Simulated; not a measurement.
# Ga2Cu: from a guess to a relaxed structure, part 4 of 4

Where does this trial cell of Ga2Cu go when cell and atoms are let free?

DFT PBE, scalar-relativistic, plane waves, PAW. The steps go on from the part before.

### 5 Full relaxation

The end of the coarse run is made exact in the group found at a tolerance of 0.06 Å and reduced to its primitive cell.

input.yaml reads:

```yaml
crystal:
  lattice:
    - [4.6192208356, 0.0, 0.0]
    - [-2.3096104178, 4.0003625893, 0.0]
    - [0.0, 0.0, 2.6155233295]
  atoms:
    - { symbol: Ga, position: [0.3333333333, 0.6666666667, 0.5] }
    - { symbol: Ga, position: [0.6666666667, 0.3333333333, 0.5] }
    - { symbol: Cu, position: [0.0, 0.0, 0.0] }
basis:
  ecutwfc: 420
kpoints:
  mp_grid: { grid: [12, 12, 18] }
hamiltonian:
  xc: pbe
scf:
  occupations: { method: gaussian, width: 0.1 }
output:
  forces: true
  stress: true
  eigenvalues: true
relax:
  adjacent_minimum: "off"
  f_tol: 0.01
  max_steps: 80
  cell: { stress_tol: 0.05 }
```

On the command line:

```sh
dft run input.yaml --threads 1 --pin off --max-ram 2560MiB --backend cpu --events-out ev --progress --plain --runs-dir out
```

What it wrote:

```text
Warning: RAYON_NUM_THREADS=1 ignored (pool sized by the plan → 1); use --threads N
Engine: dft, aarch64-unknown-linux-gnu
Pseudopotentials: kind: paw
Pseudopotential: Ga, paw, valence charge 13, recommended cutoff 420 eV (normal), Ga.paw
Pseudopotential: Cu, paw, valence charge 19, recommended cutoff 420 eV (normal), Cu.paw
Functional definition: PBE
  parameter kappa = 0.804
  parameter beta = 0.06672455060314922
  exchange = pbe_x(kappa = kappa, mu = beta*pi^2/3)
  correlation = pbe_c(beta = beta)
Crystal: 3 atoms, lattice volume = 48.331 Å³
Basis set: ecut = 420 eV, 939 PW (Γ), exchange–correlation on 64×64×36 points (8 copies of the dense FFT grid, shifted against one another)
Bands: 27, of which v1, the nominal top of the filled ones, is band 23 counted from 1 (22 counted from 0)
Symmetry: 24 space group operations
Space group: P6/mmm (ITA 191), of the structure as read, at distance tolerance 3.6e-5 Å
k-points: 190 of 2592
Non-local potential: Ga, projectors of the file, l = 0: 2, l = 1: 2, l = 2: 3, l = 3: 1
Non-local potential: Cu, projectors of the file, l = 0: 3, l = 1: 2, l = 2: 3, l = 3: 1
PAW form: soft (Blöchl's): semilocal exchange-correlation on the pseudo side does not see the compensation charge
PAW one-centre angular grid: Ga, 590 points (default); XC on 64 Gauss nodes
PAW one-centre angular grid: Cu, 590 points (default); XC on 64 Gauss nodes
Initial density: superposition of atomic densities (neutral atoms: chi_scale 0, normalization atom), corrected by the library's trained network
Initial wavefunctions: pseudopotential atomic-orbital guess
Functional: x = pbe(κ = 0.804, μ = 0.2195149727645171), c = pbe(β = 0.06672455060314922)
SCF iter   1: F=—  HF=-14190.791112 eV  |F-HF|=—  |Δ(HF+E_count)|=         —  Δρ=2.81e-3  dr2=3.81e-3  ethr=1.77e-3  ⟨swp⟩=5.2  Hψ=18512  notcnv=0
preconditioner: auto → none  [metal: Δε(μ)=0.010 eV  Ē_g=13.760 eV  σ=0.100 eV  W_gap=0.06  n_scr=8 (ndim 8)  ℏωp=32.5 eV  f_vac=0.000  D(μ)=1.31/eV (n_scr^D=6)  sad-step TF]
SCF iter   2: F=—  HF=-14190.790853 eV  |F-HF|=—  |Δ(HF+E_count)|=   2.58e-4  Δρ=1.62e-3  dr2=1.57e-3  ethr=8.47e-6  ⟨swp⟩=2.0  Hψ=9748  notcnv=0
SCF iter   3: F=—  HF=-14190.790637 eV  |F-HF|=—  |Δ(HF+E_count)|=   2.17e-4  Δρ=7.98e-4  dr2=1.89e-4  ethr=3.50e-6  ⟨swp⟩=2.6  Hψ=8180  notcnv=0  defer=7
SCF iter   4: F=—  HF=-14190.790575 eV  |F-HF|=—  |Δ(HF+E_count)|=   6.21e-5  Δρ=8.13e-5  dr2=9.00e-7  ethr=4.21e-7  ⟨swp⟩=2.0  Hψ=8544  notcnv=0  defer=7
SCF iter   5: F=—  HF=-14190.790563 eV  |F-HF|=—  |Δ(HF+E_count)|=   1.19e-5  Δρ=2.63e-5  dr2=1.69e-7  ethr=2.00e-9  ⟨swp⟩=2.0  Hψ=9188  notcnv=0  defer=7
SCF iter   6: F=—  HF=-14190.790563 eV  |F-HF|=—  |Δ(HF+E_count)|=   1.45e-7  Δρ=3.06e-5  dr2=2.54e-7  ethr=2.22e-10  ⟨swp⟩=6.6  Hψ=25259  notcnv=0
SCF iter   7: F=-14190.790563 eV  HF=-14190.790563 eV  |F-HF|=7.28e-11  |Δ(HF+E_count)|=   1.77e-7  Δρ=1.42e-6  dr2=6.36e-10  ethr=2.22e-10  ⟨swp⟩=3.1  Hψ=23280  notcnv=0
SCF 1 converged in 7 iterations: F = -14190.790563 eV  dr2 = 6.36e-10
relax step   1: F+E_penalty+E_count = -14190.79056289 eV  Δ(F+E_penalty+E_count) = +0.000e0 eV  max|allowed force component| = 9.869e-17 eV/Å  Δτ_max = 0.0000 Å  P = +0.268 GPa  Ω = 48.331 Å³  (7 SCF iters, dr2 threshold 1.00e-7 eV, accepted)
Crystal: 3 atoms, lattice volume = 48.374 Å³
Initial density: handed on by an earlier stage of this run
Initial wavefunctions: those handed on with the density
iter 1 solved again at ethr=4.41e-7 eV; its pass at ethr=3.10e-3 eV (dr2=1.99e-4 eV) is discarded
SCF iter   1: F=—  HF=-14190.793563 eV  |F-HF|=—  |Δ(HF+E_count)|=         —  Δρ=7.39e-4  dr2=2.16e-4  ethr=4.41e-7  ⟨swp⟩=2.5  Hψ=25076  notcnv=0
preconditioner: auto → none  [metal: Δε(μ)=0.016 eV  Ē_g=13.752 eV  σ=0.100 eV  W_gap=0.09  n_scr=8 (ndim 8)  ℏωp=32.5 eV  f_vac=0.000  D(μ)=1.28/eV (n_scr^D=6)]
SCF iter   2: F=—  HF=-14190.793498 eV  |F-HF|=—  |Δ(HF+E_count)|=   6.46e-5  Δρ=2.40e-4  dr2=2.45e-5  ethr=4.41e-7  ⟨swp⟩=2.0  Hψ=6175  notcnv=0
SCF iter   3: F=—  HF=-14190.793494 eV  |F-HF|=—  |Δ(HF+E_count)|=   4.84e-6  Δρ=1.42e-4  dr2=5.40e-6  ethr=5.44e-8  ⟨swp⟩=2.7  Hψ=9155  notcnv=0
iter 4 did not close the SCF: its close was put off for the readings that it lacked (scf_convergence_deferred on its scf_iter line)
SCF iter   4: F=-14190.793492 eV  HF=-14190.793492 eV  |F-HF|=1.47e-9  |Δ(HF+E_count)|=   1.51e-6  Δρ=1.35e-5  dr2=4.60e-8  ethr=1.20e-8  ⟨swp⟩=2.0  Hψ=8549  notcnv=0
iter 5 did not close the SCF: its close was put off for the readings that it lacked (scf_convergence_deferred on its scf_iter line)
SCF iter   5: F=-14190.793492 eV  HF=-14190.793492 eV  |F-HF|=5.82e-9  |Δ(HF+E_count)|=   1.28e-8  Δρ=4.94e-6  dr2=4.76e-9  ethr=1.02e-10  ⟨swp⟩=2.0  Hψ=8320  notcnv=0
SCF iter   6: F=-14190.793492 eV  HF=-14190.793492 eV  |F-HF|=1.31e-10  |Δ(HF+E_count)|=   1.16e-9  Δρ=9.72e-7  dr2=2.31e-10  ethr=1.06e-11  ⟨swp⟩=2.0  Hψ=16216  notcnv=0
SCF 2 converged in 6 iterations: F = -14190.793492 eV  dr2 = 2.31e-10
relax step   2: F+E_penalty+E_count = -14190.79349214 eV  Δ(F+E_penalty+E_count) = -2.929e-3 eV  max|allowed force component| = 9.252e-17 eV/Å  Δτ_max = 0.0000 Å  P = +0.142 GPa  Ω = 48.374 Å³  energy of the carried Pulay correction = -1.887e-5 eV  (6 SCF iters, dr2 threshold 3.00e-7 eV, accepted)
Crystal: 3 atoms, lattice volume = 48.289 Å³
iter 1 solved again at ethr=1.45e-6 eV; its pass at ethr=3.10e-3 eV (dr2=6.53e-4 eV) is discarded
SCF iter   1: F=—  HF=-14190.796626 eV  |F-HF|=—  |Δ(HF+E_count)|=         —  Δρ=1.18e-3  dr2=6.65e-4  ethr=1.45e-6  ⟨swp⟩=2.2  Hψ=27634  notcnv=0
preconditioner: auto → none  [metal: Δε(μ)=0.009 eV  Ē_g=13.759 eV  σ=0.100 eV  W_gap=0.05  n_scr=8 (ndim 8)  ℏωp=32.5 eV  f_vac=0.000  D(μ)=1.18/eV (n_scr^D=6)]
SCF iter   2: F=—  HF=-14190.796481 eV  |F-HF|=—  |Δ(HF+E_count)|=   1.45e-4  Δρ=5.04e-4  dr2=1.12e-4  ethr=1.45e-6  ⟨swp⟩=1.0  Hψ=5136  notcnv=0
SCF iter   3: F=—  HF=-14190.796446 eV  |F-HF|=—  |Δ(HF+E_count)|=   3.56e-5  Δρ=1.41e-4  dr2=5.12e-6  ethr=2.49e-7  ⟨swp⟩=2.1  Hψ=6811  notcnv=0
iter 4 did not close the SCF: its close was put off for the readings that it lacked (scf_convergence_deferred on its scf_iter line)
SCF iter   4: F=-14190.796444 eV  HF=-14190.796444 eV  |F-HF|=5.14e-8  |Δ(HF+E_count)|=   1.05e-6  Δρ=2.49e-5  dr2=1.69e-7  ethr=1.14e-8  ⟨swp⟩=2.0  Hψ=8605  notcnv=0
iter 5 did not close the SCF: its close was put off for the readings that it lacked (scf_convergence_deferred on its scf_iter line)
SCF iter   5: F=-14190.796444 eV  HF=-14190.796445 eV  |F-HF|=1.35e-8  |Δ(HF+E_count)|=   9.09e-9  Δρ=5.41e-6  dr2=1.28e-8  ethr=3.76e-10  ⟨swp⟩=2.0  Hψ=8675  notcnv=0
SCF iter   6: F=-14190.796444 eV  HF=-14190.796445 eV  |F-HF|=7.09e-10  |Δ(HF+E_count)|=   4.17e-9  Δρ=1.61e-6  dr2=1.00e-9  ethr=2.84e-11  ⟨swp⟩=2.0  Hψ=16986  notcnv=0
SCF 3 converged in 6 iterations: F = -14190.796444 eV  dr2 = 1.00e-9
relax step   3: F+E_penalty+E_count = -14190.79644450 eV  Δ(F+E_penalty+E_count) = -2.952e-3 eV  max|allowed force component| = 7.401e-17 eV/Å  Δτ_max = 0.0000 Å  P = +0.169 GPa  Ω = 48.289 Å³  energy of the carried Pulay correction = +1.481e-5 eV  (6 SCF iters, dr2 threshold 3.00e-7 eV, accepted)
Crystal: 3 atoms, lattice volume = 48.468 Å³
iter 1 solved again at ethr=1.39e-6 eV; its pass at ethr=3.10e-3 eV (dr2=6.28e-4 eV) is discarded
SCF iter   1: F=—  HF=-14190.796678 eV  |F-HF|=—  |Δ(HF+E_count)|=         —  Δρ=1.27e-3  dr2=6.03e-4  ethr=1.39e-6  ⟨swp⟩=2.0  Hψ=24578  notcnv=0
preconditioner: auto → none  [metal: Δε(μ)=0.009 eV  Ē_g=13.740 eV  σ=0.100 eV  W_gap=0.05  n_scr=8 (ndim 8)  ℏωp=32.4 eV  f_vac=0.000  D(μ)=1.05/eV (n_scr^D=6)]
SCF iter   2: F=—  HF=-14190.796586 eV  |F-HF|=—  |Δ(HF+E_count)|=   9.21e-5  Δρ=2.02e-4  dr2=1.92e-5  ethr=1.34e-6  ⟨swp⟩=2.0  Hψ=6191  notcnv=0
SCF iter   3: F=—  HF=-14190.796563 eV  |F-HF|=—  |Δ(HF+E_count)|=   2.34e-5  Δρ=1.46e-4  dr2=7.53e-6  ethr=4.26e-8  ⟨swp⟩=2.0  Hψ=9407  notcnv=0
iter 4 did not close the SCF: its close was put off for the readings that it lacked (scf_convergence_deferred on its scf_iter line)
SCF iter   4: F=-14190.796562 eV  HF=-14190.796562 eV  |F-HF|=4.33e-8  |Δ(HF+E_count)|=   1.06e-6  Δρ=2.00e-5  dr2=8.74e-8  ethr=1.67e-8  ⟨swp⟩=2.2  Hψ=6791  notcnv=0
iter 5 did not close the SCF: its close was put off for the readings that it lacked (scf_convergence_deferred on its scf_iter line)
SCF iter   5: F=-14190.796562 eV  HF=-14190.796562 eV  |F-HF|=1.37e-8  |Δ(HF+E_count)|=   8.41e-9  Δρ=8.13e-6  dr2=1.48e-8  ethr=1.94e-10  ⟨swp⟩=2.0  Hψ=8404  notcnv=0
SCF iter   6: F=-14190.796562 eV  HF=-14190.796562 eV  |F-HF|=1.73e-10  |Δ(HF+E_count)|=   1.10e-9  Δρ=1.64e-6  dr2=6.34e-10  ethr=3.30e-11  ⟨swp⟩=2.1  Hψ=16986  notcnv=0
SCF 4 converged in 6 iterations: F = -14190.796562 eV  dr2 = 6.34e-10
relax step   4: F+E_penalty+E_count = -14190.79656166 eV  Δ(F+E_penalty+E_count) = -1.172e-4 eV  max|allowed force component| = 6.014e-17 eV/Å  Δτ_max = 0.0000 Å  P = -0.124 GPa  Ω = 48.468 Å³  energy of the carried Pulay correction = -6.149e-5 eV  (6 SCF iters, dr2 threshold 3.00e-7 eV, accepted)
Crystal: 3 atoms, lattice volume = 48.373 Å³
iter 1 solved again at ethr=2.93e-7 eV; its pass at ethr=3.10e-3 eV (dr2=1.32e-4 eV) is discarded
SCF iter   1: F=—  HF=-14190.796686 eV  |F-HF|=—  |Δ(HF+E_count)|=         —  Δρ=5.67e-4  dr2=1.26e-4  ethr=2.93e-7  ⟨swp⟩=2.0  Hψ=23856  notcnv=0
preconditioner: auto → none  [metal: Δε(μ)=0.011 eV  Ē_g=13.745 eV  σ=0.100 eV  W_gap=0.06  n_scr=8 (ndim 8)  ℏωp=32.5 eV  f_vac=0.000  D(μ)=1.08/eV (n_scr^D=6)]
SCF iter   2: F=—  HF=-14190.796671 eV  |F-HF|=—  |Δ(HF+E_count)|=   1.44e-5  Δρ=6.36e-5  dr2=3.04e-6  ethr=2.79e-7  ⟨swp⟩=2.0  Hψ=6153  notcnv=0
SCF iter   3: F=—  HF=-14190.796654 eV  |F-HF|=—  |Δ(HF+E_count)|=   1.74e-5  Δρ=5.31e-5  dr2=1.14e-6  ethr=6.75e-9  ⟨swp⟩=2.0  Hψ=8731  notcnv=0
iter 4 did not close the SCF: its close was put off for the readings that it lacked (scf_convergence_deferred on its scf_iter line)
SCF iter   4: F=-14190.796654 eV  HF=-14190.796654 eV  |F-HF|=6.42e-10  |Δ(HF+E_count)|=   1.70e-7  Δρ=7.64e-6  dr2=1.03e-8  ethr=2.53e-9  ⟨swp⟩=2.0  Hψ=6070  notcnv=0
iter 5 did not close the SCF: its close was put off for the readings that it lacked (scf_convergence_deferred on its scf_iter line)
SCF iter   5: F=-14190.796654 eV  HF=-14190.796654 eV  |F-HF|=8.91e-10  |Δ(HF+E_count)|=   4.61e-9  Δρ=2.78e-6  dr2=1.55e-9  ethr=2.29e-11  ⟨swp⟩=2.0  Hψ=8890  notcnv=0
SCF iter   6: F=-14190.796654 eV  HF=-14190.796654 eV  |F-HF|=9.09e-12  |Δ(HF+E_count)|=  3.42e-10  Δρ=6.70e-7  dr2=9.25e-11  ethr=3.45e-12  ⟨swp⟩=1.9  Hψ=15432  notcnv=0
SCF 5 converged in 6 iterations: F = -14190.796654 eV  dr2 = 9.25e-11
relax step   5: F+E_penalty+E_count = -14190.79665377 eV  Δ(F+E_penalty+E_count) = -9.211e-5 eV  max|allowed force component| = 9.252e-17 eV/Å  Δτ_max = 0.0000 Å  P = +0.020 GPa  Ω = 48.373 Å³  energy of the carried Pulay correction = -2.128e-5 eV  (6 SCF iters, dr2 threshold 1.18e-7 eV, accepted)
Initial wavefunctions: pseudopotential atomic-orbital guess (no wavefunctions were taken with the density)
iter 1 solved again at ethr=3.69e-9 eV; its pass at ethr=3.10e-3 eV (dr2=1.66e-6 eV) is discarded
SCF iter   1: F=—  HF=-14190.796557 eV  |F-HF|=—  |Δ(HF+E_count)|=         —  Δρ=2.36e-4  dr2=5.87e-7  ethr=3.69e-9  ⟨swp⟩=3.8  Hψ=36201  notcnv=0
preconditioner: auto → none  [metal: Δε(μ)=0.008 eV  Ē_g=13.747 eV  σ=0.100 eV  W_gap=0.05  n_scr=8 (ndim 8)  ℏωp=32.5 eV  f_vac=0.000  D(μ)=1.08/eV (n_scr^D=6)]
SCF iter   2: F=—  HF=-14190.796620 eV  |F-HF|=—  |Δ(HF+E_count)|=   6.29e-5  Δρ=1.18e-4  dr2=1.50e-7  ethr=1.30e-9  ⟨swp⟩=1.0  Hψ=5130  notcnv=0
SCF iter   3: F=—  HF=-14190.796645 eV  |F-HF|=—  |Δ(HF+E_count)|=   2.56e-5  Δρ=7.04e-6  dr2=1.18e-8  ethr=3.33e-10  ⟨swp⟩=2.7  Hψ=8536  notcnv=0
SCF iter   4: F=—  HF=-14190.796645 eV  |F-HF|=—  |Δ(HF+E_count)|=   3.01e-9  Δρ=9.37e-7  dr2=1.31e-10  ethr=2.62e-11  ⟨swp⟩=2.0  Hψ=8649  notcnv=0
iter 5 did not close the SCF: its close was put off for the readings that it lacked (scf_convergence_deferred on its scf_iter line)
SCF iter   5: F=-14190.796645 eV  HF=-14190.796645 eV  |F-HF|=2.18e-11  |Δ(HF+E_count)|=  6.84e-10  Δρ=2.63e-7  dr2=1.90e-11  ethr=1.00e-12  ⟨swp⟩=2.1  Hψ=6249  notcnv=0
SCF iter   6: F=-14190.796645 eV  HF=-14190.796645 eV  |F-HF|=1.82e-12  |Δ(HF+E_count)|=  3.64e-12  Δρ=6.75e-8  dr2=1.40e-12  ethr=1.00e-12  ⟨swp⟩=4.4  Hψ=24284  notcnv=0
SCF 6 converged in 6 iterations: F = -14190.796645 eV  dr2 = 1.40e-12
relax step   6: F+E_penalty+E_count = -14190.79664513 eV  Δ(F+E_penalty+E_count) = +8.642e-6 eV  max|allowed force component| = 1.095e-16 eV/Å  Δτ_max = 0.0000 Å  P = +0.020 GPa  Ω = 48.373 Å³  stress off target by 2.60e-2 GPa  SCF on the basis re-selected at this cell (its energy is not comparable with the rows above)  (6 SCF iters)
basis re-selected at this cell: Δ(F+E_penalty+E_count) = +8.642e-6 eV, ΔP = -0.001 GPa vs the last step (what re-selecting the basis moved, of the pressure what is left beyond the Pulay correction that the steps carried, after the strain that the cell walked since its last selection, with what the two solves' SCF thresholds leave and, on support functions, any second-order correction that the steps lacked; it is no measure of the basis error at this ecutwfc). This SCF's stress stands 2.60e-2 GPa from its target on what of the cell is left free (relax.cell.stress_tol is 5.00e-2 GPa) and its largest allowed force component is 1.09e-16 eV/Å (relax.f_tol is 1.00e-2 eV/Å): within both
SCF converged after 6 iterations
Free energy (F): -14190.796645 eV
Harris-Foulkes:  -14190.796645 eV  (|F-HF|=1.82e-12)
Internal energy: -14190.791262 eV  (E = F + TS)
E sigma→0 (E₀):  -14190.793953 eV
Entropy (-TS):   -0.005383 eV (-1.794 meV/atom)
Fermi energy:    11.847927 eV
--- Per-component energies (eV) ---
  E_band       = -471.882186
  E_kinetic    = 529.839320
  E_local      = -8162.702525  (includes V_loc(G=0)·N_el)
  E_nonlocal   = 1240.936597
  E_hartree    = 3712.867434
  E_xc         = -227.433244
  E_vxc        = -230.769029  (∫ρ·V_xc dr)
  E_paw        = -5640.396971  (= ΣΔE_a)
  E_vpaw       = -1274.921581  (= ΣTr[D̂ρ^β])
  E_aug_tail   = 0.000052  (compensation charges beyond the density's cutoff)
  E_ewald      = -5643.901924
  E_smearing   = -0.005383  (= −TS)
  E_closure    = 0.000000  (closes the sum)
  Σ components = -14190.796645   (vs F -14190.796645, Δ=0.00e0)
--- Forces (eV/Å), atoms counted from 1 ---
  atom   1  Ga     0.00000000     0.00000000    -0.00000000
  atom   2  Ga     0.00000000    -0.00000000     0.00000000
  atom   3  Cu     0.00000000     0.00000000     0.00000000
  max |Σ_I F_I| component: 4.63e-18 eV/Å
--- Stress (GPa, compression-positive) ---
        0.025989      -0.000000       0.000000
       -0.000000       0.025989       0.000000
        0.000000       0.000000       0.006760
  P = ⅓ Tr σ = 0.0196 GPa (0.196 kbar)
--- Band table (eV; the first three rows and the last of 190) ---
  k-point 0: bands = ["-100.7379", "-58.1255", "-58.1255", "-58.1026", "-3.4364", "-3.2644", "-3.1749", "-3.1749", "-3.0639", "-3.0639", "-3.0128", "-3.0128", "-2.8992", "-2.8992", "0.6677", "8.1114", "8.1114", "8.2260", "9.1727", "9.5168", "9.5168", "11.6392", "11.6392", "11.9518", "11.9518", "13.1394", "20.8726"]
  k-point 1: bands = ["-100.7378", "-58.1254", "-58.1254", "-58.1036", "-3.4238", "-3.2486", "-3.1742", "-3.1742", "-3.0630", "-3.0630", "-3.0206", "-3.0206", "-2.9045", "-2.9045", "0.7333", "8.1450", "8.1450", "8.2665", "9.2290", "9.4668", "9.4668", "11.6714", "11.6714", "12.0600", "12.0600", "13.1754", "19.8516"]
  k-point 2: bands = ["-100.7376", "-58.1252", "-58.1252", "-58.1064", "-3.3880", "-3.2030", "-3.1724", "-3.1724", "-3.0604", "-3.0604", "-3.0427", "-3.0427", "-2.9196", "-2.9196", "0.9307", "8.2411", "8.2411", "8.3824", "9.3384", "9.3384", "9.3993", "11.7704", "11.7704", "12.3640", "12.3640", "13.2860", "18.0352"]
  k-point 189: bands = ["-100.7355", "-58.1357", "-58.1227", "-58.1227", "-3.3161", "-3.2984", "-3.1830", "-3.1830", "-3.1450", "-3.1450", "-3.0447", "-2.8412", "-2.8124", "-2.8124", "7.1836", "7.1836", "8.6698", "8.6698", "9.3726", "9.9610", "10.0942", "10.0942", "10.1160", "10.1160", "13.3311", "18.2213", "19.3292"]
--- Relaxed structure (5 steps of the walk, 5 accepted, 1 SCFs on fresh bases) ---
  F+E_penalty+E_count = -14190.79664513 eV   max|allowed force component| = 1.095e-16 eV/Å   (the final SCF, on the basis selected at the relaxed cell)
  cell:  # Å, volume = 48.3728 Å³
    - [4.5730042127042685, -9.687819178847501e-33, -3.582050788817564e-33]
    - [-2.2865021063521342, 3.9603378198151526, 9.894522308400174e-35]
    - [-1.6594777590827177e-33, -1.8438641767585747e-34, 2.6709627047330256]
  atoms:
    - { symbol: Ga, position: [0.3333333333333333, 0.6666666666666666, 0.49999999999999994] }
    - { symbol: Ga, position: [0.6666666666666666, 0.3333333333333333, 0.49999999999999994] }
    - { symbol: Cu, position: [-2.988503214091316e-35, 1.2035971123804012e-35, -8.236092143148846e-84] }
```

Wall time 86 s (1 thread of Arm Neoverse V1, shared host); peak memory 0.49 GiB.

Step by step:

```csv
step,energy from step 1 (eV/cell),largest force component (eV/Å),pressure (GPa),volume (Å³)
1,0.0000,0.0000,0.27,48.33
2,-0.0029,0.0000,0.14,48.37
3,-0.0059,0.0000,0.17,48.29
4,-0.0060,0.0000,-0.12,48.47
5,-0.0061,0.0000,0.02,48.37
6,-0.0061,0.0000,0.02,48.37
```

Step 1 is the start. Step 6 repeats the geometry before it on a plane-wave basis chosen anew for that cell, so its energy need not be comparable with the rows above.

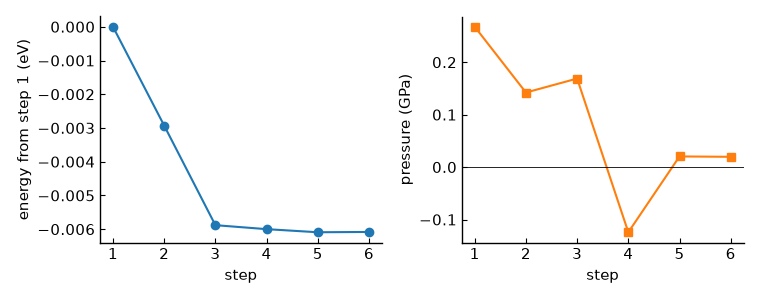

Energy and pressure along the relaxation.

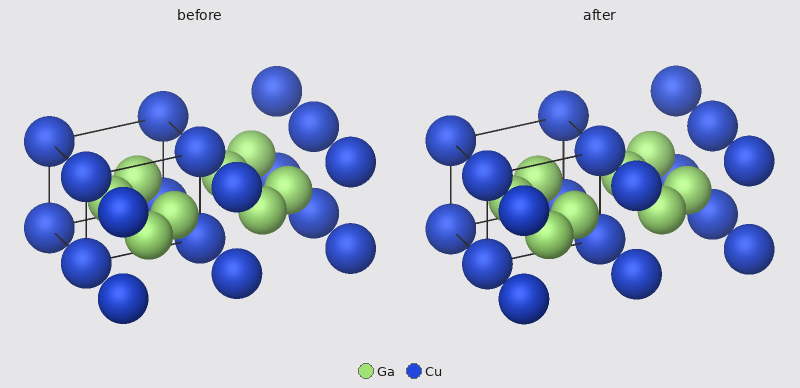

Before and after, at one scale. The change is too small to see at this scale.

|  | before | after | change |
| --- | --- | --- | --- |
| a (Å) | 4.619 | 4.573 | -1.0 % |
| b (Å) | 4.619 | 4.573 | -1.0 % |
| c (Å) | 2.616 | 2.671 | +2.1 % |
| volume (Å³/atom) | 16.11 | 16.12 | +0.1 % |
| shortest distance (Å) | 2.616 | 2.640 | +0.9 % |
| space group (0.01 Å) | P6/mmm | P6/mmm | same |

The run keeps the 24 symmetry operations of the start, so it could not have lowered the symmetry.

### 6 Results

The summary covers parts 1 to 4. Changes of volume or cell count from the first structure of part 1.

```
                              quantity                                                                       value
symmetry at the end (tolerance 0.05 Å)                                                space group P6/mmm (No. 191)
                     conventional cell  a = 4.573 Å, b = 4.573 Å, c = 2.671 Å, α = 90.00°, β = 90.00°, γ = 120.00°
                                volume                                                               16.12 Å³/atom
              energy over the elements                                                               +0.14 eV/atom
                       gap on the mesh                                                                none (metal)
```

What this shows: The space group P6/mmm (No. 191) is kept, and the volume per atom shrinks by 8.5 % from the first guess. The formation energy is positive, so the separate elements lie lower. No finished test with a distortion of lower symmetry is shown, so the end may be a saddle point.
